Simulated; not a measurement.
**Cs: which structure is lowest**

2 trial structures of Cs are relaxed, then compared.

Computed with an electronic-structure code (DFT PBE, scalar-relativistic, plane waves, PAW, unless a step's input says otherwise).

### Step 1. The structure to begin with

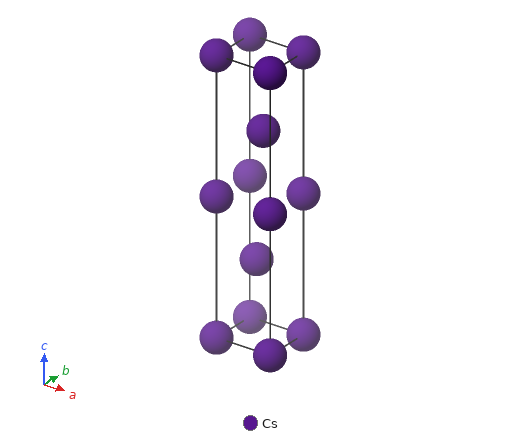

Start, viewed slightly off an axis; caesium purple. Atoms on the faces are drawn again on the opposite ones.

Structure file:

```
Cs
1.0
     5.56591    0.00000    0.00000
    -2.78295    4.82022    0.00000
     0.00000    0.00000   18.52158
Cs
4
Direct
  0.00000 0.00000 0.00000
  0.33333 0.66667 0.25000
  0.00000 0.00000 0.50000
  0.66667 0.33333 0.75000
```

This is candidate A: structure listed in a database for this formula (P6_3/mmc, No. 194).

### Step 2. Probe: one point at the start (candidate A)

Contents of input.yaml:

```yaml
crystal:
  lattice:
    - [5.5659085693, 0.0, 0.0]
    - [-2.7829542847, 4.8202182162, 0.0]
    - [0.0, 0.0, 18.52157517]
  atoms:
    - { symbol: Cs, position: [0.0, 0.0, 0.0] }
    - { symbol: Cs, position: [0.33333333, 0.66666667, 0.25] }
    - { symbol: Cs, position: [0.0, 0.0, 0.5] }
    - { symbol: Cs, position: [0.66666667, 0.33333333, 0.75] }
basis:
  ecutwfc: 420
kpoints:
  mp_grid: { grid: [6, 6, 1] }
hamiltonian:
  xc: pbe
scf:
  occupations: { method: gaussian, width: 0.1 }
  lower_state_search: "off"
output:
  forces: true
  stress: true
  eigenvalues: true
```

Output, cut to the lines that bear on the results:

```text
[...]
SCF converged after 6 iterations
Free energy (F): -22683.103543 eV
[...]
E sigma→0 (E₀):  -22683.098930 eV
Entropy (-TS):   -0.009227 eV (-2.307 meV/atom)
Fermi energy:    1.939928 eV
[...]
--- Forces (eV/Å), atoms counted from 1 ---
  atom   1  Cs    -0.00000000     0.00000000     0.00000000
  atom   2  Cs    -0.00000000     0.00000000     0.00000000
  atom   3  Cs     0.00000000     0.00000000     0.00000000
  atom   4  Cs     0.00000000    -0.00000000     0.00000000
[...]
--- Stress (GPa, compression-positive) ---
       -0.042304      -0.000000       0.000000
       -0.000000      -0.042304       0.000000
        0.000000       0.000000      -0.224304
  P = ⅓ Tr σ = -0.1030 GPa (-1.030 kbar)
--- Band table (eV; the first three rows and the last of 7) ---
  k-point 0: bands = ["-21.9837", "-21.9827", "-21.9803", "-21.9792", "-8.8374", "-8.7893", "-8.7884", "-8.7533", "-8.7533", "-8.7482", "-8.7482", "-8.7450", "-8.7450", "-8.7400", "-8.7400", "-8.7389", "0.3107", "0.8659", "0.8684", "1.8687", "2.5620", "3.4675"]
[...]
```

Wall time 6 s (1 thread of an x86-64 CPU, shared host); peak memory 0.67 GiB.

Read-out: pressure -0.1 GPa, largest force 0.00 eV/Å, gap on this mesh none (metal). The gap decides the next run's mesh: 9×9×4 points.

### Step 3. The relaxation (candidate A)

input.yaml: that of step 2 with these lines changed.

```diff
@@ -13,3 +13,3 @@
 kpoints:
-  mp_grid: { grid: [6, 6, 1] }
+  mp_grid: { grid: [9, 9, 4] }
 hamiltonian:
@@ -18,3 +18,2 @@
   occupations: { method: gaussian, width: 0.1 }
-  lower_state_search: "off"
 output:
@@ -23 +22,6 @@
   eigenvalues: true
+relax:
+  adjacent_minimum: "off"
+  f_tol: 0.01
+  max_steps: 80
+  cell: { stress_tol: 0.05 }
```

Output, cut to the lines that bear on the results:

```text
Warning: RAYON_NUM_THREADS=1 ignored (pool sized by the plan → 1); use --threads N
[...]
Pseudopotentials: kind: paw
Pseudopotential: Cs, paw, valence charge 9, recommended cutoff 420 eV (normal), Cs.paw
Functional definition: PBE
[...]
Crystal: 4 atoms, lattice volume = 496.913 Å³
Basis set: ecut = 420 eV, 9733 PW (Γ), exchange–correlation on 80×80×250 points (8 copies of the dense FFT grid, shifted against one another)
Bands: 22, of which v1, the nominal top of the filled ones, is band 18 counted from 1 (17 counted from 0)
Symmetry: 24 space group operations
Space group: P63/mmc (ITA 194), of the structure as read, at distance tolerance 7.9e-5 Å
k-points: 36 of 324
[...]
SCF iter   1: F=—  HF=-22683.065407 eV  |F-HF|=—  |Δ(HF+E_count)|=         —  Δρ=3.40e-4  dr2=1.20e-3  ethr=1.77e-3  ⟨swp⟩=7.0  Hψ=3900  notcnv=0
[...]
--- Stress (GPa, compression-positive) ---
        0.010490       0.000000       0.000000
       -0.000000       0.010490      -0.000000
        0.000000      -0.000000       0.007016
  P = ⅓ Tr σ = 0.0093 GPa (0.093 kbar)
--- Band table (eV; the first three rows and the last of 36) ---
[... band rows left out ...]
[...]
--- Relaxed structure (3 steps of the walk, 3 accepted, 1 SCFs on fresh bases) ---
  F+E_penalty+E_count = -22683.07591499 eV   max|allowed force component| = 2.168e-18 eV/Å   (the final SCF, on the basis selected at the relaxed cell)
  cell:  # Å, volume = 466.1543 Å³
    - [5.45730983387794, 2.830419734459715e-11, 0.0]
    - [-2.728654916963482, 4.726168952446778, 0.0]
    - [0.0, 0.0, 18.073481644026455]
  atoms:
    - { symbol: Cs, position: [-1.7371292969513416e-35, 1.6439918059770162e-35, -7.497476035519044e-37] }
    - { symbol: Cs, position: [0.33333333333333326, 0.6666666666666666, 0.25] }
    - { symbol: Cs, position: [-1.2809101574757407e-35, -1.7688519431209556e-35, 0.5] }
    - { symbol: Cs, position: [0.6666666666666666, 0.3333333333333333, 0.7499999999999999] }
```

Wall time 86 s (1 thread of an x86-64 CPU, shared host); peak memory 0.86 GiB.

The steps of the relaxation:

| step | E - E(step 1) (eV/cell) | largest force component (eV/Å) | pressure (GPa) | volume (Å³) |
| --- | --- | --- | --- | --- |
| 1 | 0.0000 | 0.0000 | -0.10 | 496.91 |
| 2 | -0.0014 | 0.0000 | -0.10 | 494.71 |
| 3 | -0.0098 | 0.0000 | 0.01 | 466.15 |
| 4 | -0.0097 | 0.0000 | 0.01 | 466.15 |

Step 1 is the start. Step 4 repeats the geometry before it on a plane-wave basis chosen anew for that cell, so its energy need not be comparable with the rows above.

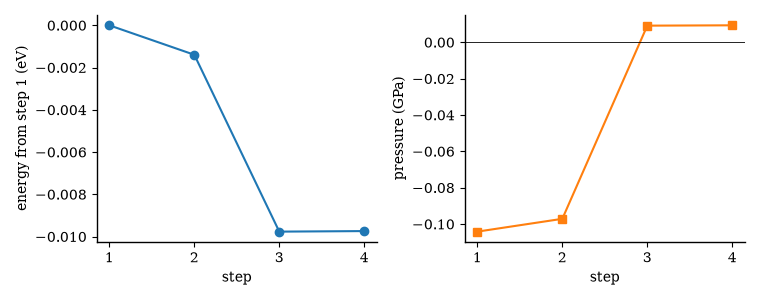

Energy and pressure along the relaxation.

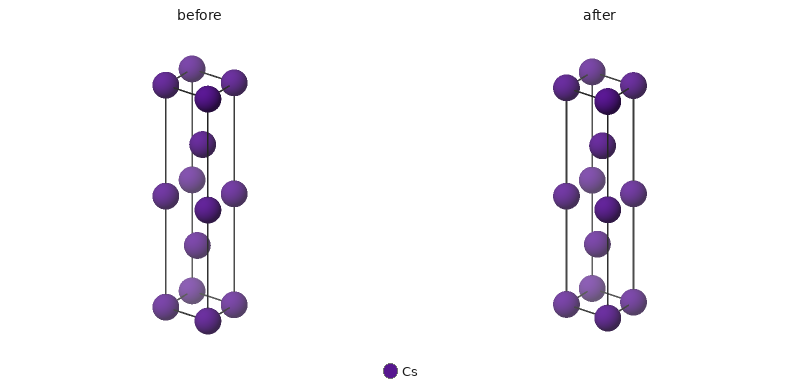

The structure before (left) and after (right) the relaxation, drawn at the same scale.

|  | before | after | change |
| --- | --- | --- | --- |
| a (Å) | 5.566 | 5.457 | -2.0 % |
| b (Å) | 5.566 | 5.457 | -2.0 % |
| c (Å) | 18.522 | 18.073 | -2.4 % |
| volume (Å³/atom) | 124.23 | 116.54 | -6.2 % |
| shortest distance (Å) | 5.566 | 5.457 | -2.0 % |
| space group (0.01 Å) | P6_3/mmc | P6_3/mmc | same |

The run keeps the 24 symmetry operations of the start, so it could not have lowered the symmetry.

### Step 4. Second relaxation, mesh chosen anew (candidate A)

Contents of input.yaml:

```yaml
crystal:
  lattice:
    - [5.4573098339, 0.0, 0.0]
    - [-2.728654917, 4.7261689524, 0.0]
    - [0.0, 0.0, 18.073481644]
  atoms:
    - { symbol: Cs, position: [0.0, 0.0, 0.0] }
    - { symbol: Cs, position: [0.3333333333, 0.6666666667, 0.25] }
    - { symbol: Cs, position: [0.0, 0.0, 0.5] }
    - { symbol: Cs, position: [0.6666666667, 0.3333333333, 0.75] }
basis:
  ecutwfc: 420
kpoints:
  mp_grid: { grid: [12, 12, 4] }
hamiltonian:
  xc: pbe
scf:
  occupations: { method: gaussian, width: 0.1 }
output:
  forces: true
  stress: true
  eigenvalues: true
relax:
  adjacent_minimum: "off"
  f_tol: 0.01
  max_steps: 80
  cell: { stress_tol: 0.05 }
```

Output, cut to the lines that bear on the results:

```text
Warning: RAYON_NUM_THREADS=1 ignored (pool sized by the plan → 1); use --threads N
[...]
Pseudopotentials: kind: paw
Pseudopotential: Cs, paw, valence charge 9, recommended cutoff 420 eV (normal), Cs.paw
Functional definition: PBE
[...]
Crystal: 4 atoms, lattice volume = 466.154 Å³
Basis set: ecut = 420 eV, 9043 PW (Γ), exchange–correlation on 80×80×250 points (8 copies of the dense FFT grid, shifted against one another)
Bands: 22, of which v1, the nominal top of the filled ones, is band 18 counted from 1 (17 counted from 0)
Symmetry: 24 space group operations
Space group: P63/mmc (ITA 194), of the structure as read, at distance tolerance 7.8e-5 Å
k-points: 57 of 576
[...]
SCF iter   1: F=—  HF=-22683.070488 eV  |F-HF|=—  |Δ(HF+E_count)|=         —  Δρ=3.13e-4  dr2=8.23e-4  ethr=1.77e-3  ⟨swp⟩=6.8  Hψ=6122  notcnv=0
[...]
  atom   4  Cs     0.00000000    -0.00000000     0.00000000
[...]
--- Stress (GPa, compression-positive) ---
        0.034979       0.000000       0.000000
        0.000000       0.034979       0.000000
        0.000000       0.000000      -0.021518
  P = ⅓ Tr σ = 0.0161 GPa (0.161 kbar)
--- Band table (eV; the first three rows and the last of 57) ---
[... band rows left out ...]
[...]
--- Relaxed structure (1 steps of the walk, 1 accepted, 1 SCFs on fresh bases) ---
  F+E_penalty+E_count = -22683.07096329 eV   max|allowed force component| = 2.313e-18 eV/Å   (the final SCF, on the basis selected at the relaxed cell)
  cell:  # Å, volume = 466.1543 Å³
    - [5.457309833853792, 2.886758565381873e-11, 0.0]
    - [-2.728654916951896, 4.726168952425584, 0.0]
    - [0.0, 0.0, 18.073481644]
  atoms:
    - { symbol: Cs, position: [0.0, 0.0, 0.0] }
    - { symbol: Cs, position: [0.33333333333333326, 0.6666666666666666, 0.24999999999999997] }
    - { symbol: Cs, position: [0.0, 0.0, 0.49999999999999994] }
    - { symbol: Cs, position: [0.6666666666666667, 0.3333333333333333, 0.75] }
```

Run time: 75 s. Hardware: 1 thread of an x86-64 CPU, shared host; peak memory 0.97 GiB.

Step by step:

```
step  E - E(step 1) (eV/cell)  largest force component (eV/Å)  pressure (GPa)  volume (Å³)
   1                   0.0000                          0.0000            0.02       466.15
   2                   0.0000                          0.0000            0.02       466.15
```

Step 1 is the start. Step 2 repeats the geometry before it on a plane-wave basis chosen anew for that cell, so its energy need not be comparable with the rows above.

|  | before | after | change |
| --- | --- | --- | --- |
| a (Å) | 5.457 | 5.457 | 0.0 % |
| b (Å) | 5.457 | 5.457 | 0.0 % |
| c (Å) | 18.073 | 18.073 | 0.0 % |
| volume (Å³/atom) | 116.54 | 116.54 | 0.0 % |
| shortest distance (Å) | 5.457 | 5.457 | 0.0 % |
| space group (0.01 Å) | P6_3/mmc | P6_3/mmc | same |

Forces and stress were held to the start's 24 operations: a distortion of lower symmetry was not tested.

### Step 5. Candidate B: structure listed in a database for this formula (Pbcm, No. 57)

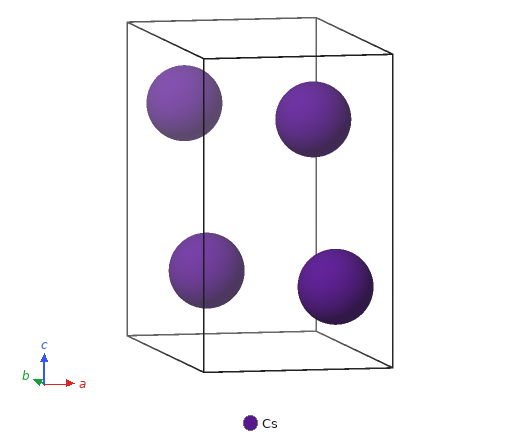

The start of candidate B, seen slightly off an axis (caesium purple); 1×1×1 cells, with atoms on the faces drawn twice.

```cif
data_structure
_symmetry_space_group_name_H-M 'P 1'
_symmetry_Int_Tables_number 1
_cell_length_a 5.5193
_cell_length_b 10.0517
_cell_length_c 8.9881
_cell_angle_alpha 90.000
_cell_angle_beta 90.000
_cell_angle_gamma 90.000
_cell_volume 498.64
loop_
_atom_site_label
_atom_site_type_symbol
_atom_site_fract_x
_atom_site_fract_y
_atom_site_fract_z
_atom_site_occupancy
Cs1 Cs 0.73930 0.39474 0.75000 1
Cs2 Cs 0.26070 0.60526 0.25000 1
Cs3 Cs 0.73930 0.10526 0.25000 1
Cs4 Cs 0.26070 0.89474 0.75000 1
```

### Step 6. A first look at the start (candidate B)

Contents of input.yaml:

```yaml
crystal:
  lattice:
    - [5.51925725, 0.0, 0.0]
    - [0.0, 10.0516815, 0.0]
    - [0.0, 0.0, 8.98807487]
  atoms:
    - { symbol: Cs, position: [0.73930103, 0.3947436, 0.75] }
    - { symbol: Cs, position: [0.26069897, 0.6052564, 0.25] }
    - { symbol: Cs, position: [0.73930103, 0.1052564, 0.25] }
    - { symbol: Cs, position: [0.26069897, 0.8947436, 0.75] }
basis:
  ecutwfc: 420
kpoints:
  mp_grid: { grid: [4, 2, 2] }
hamiltonian:
  xc: pbe
scf:
  occupations: { method: gaussian, width: 0.1 }
  lower_state_search: "off"
output:
  forces: true
  stress: true
  eigenvalues: true
```

Output, cut to the lines that bear on the results:

```text
[...]
SCF converged after 6 iterations
Free energy (F): -22683.110126 eV
[...]
E sigma→0 (E₀):  -22683.102564 eV
Entropy (-TS):   -0.015124 eV (-3.781 meV/atom)
Fermi energy:    1.921889 eV
[...]
--- Forces (eV/Å), atoms counted from 1 ---
  atom   1  Cs     0.01282435     0.01693636     0.00000000
  atom   2  Cs    -0.01282435    -0.01693636     0.00000000
  atom   3  Cs     0.01282435    -0.01693636     0.00000000
  atom   4  Cs    -0.01282435     0.01693636     0.00000000
[...]
--- Stress (GPa, compression-positive) ---
       -0.072961       0.000000      -0.000000
        0.000000      -0.179842      -0.000000
       -0.000000      -0.000000      -0.063024
  P = ⅓ Tr σ = -0.1053 GPa (-1.053 kbar)
--- Band table (eV; the first three rows and the last of 12) ---
  k-point 0: bands = ["-21.9995", "-21.9953", "-21.9949", "-21.9946", "-8.8636", "-8.8396", "-8.8256", "-8.8005", "-8.7979", "-8.7881", "-8.7806", "-8.7671", "-8.7655", "-8.7597", "-8.7562", "-8.7505", "0.3019", "1.8703", "1.9411", "2.0551", "2.6611", "2.8571"]
[...]
```

Wall time 6.9 s (1 thread of an x86-64 CPU, shared host); peak memory 0.69 GiB.

Read-out: pressure -0.1 GPa, largest force 0.02 eV/Å, gap on this mesh none (metal). The gap decides the next run's mesh: 8×6×6 points.

(Part 1 of 2 ends here.)
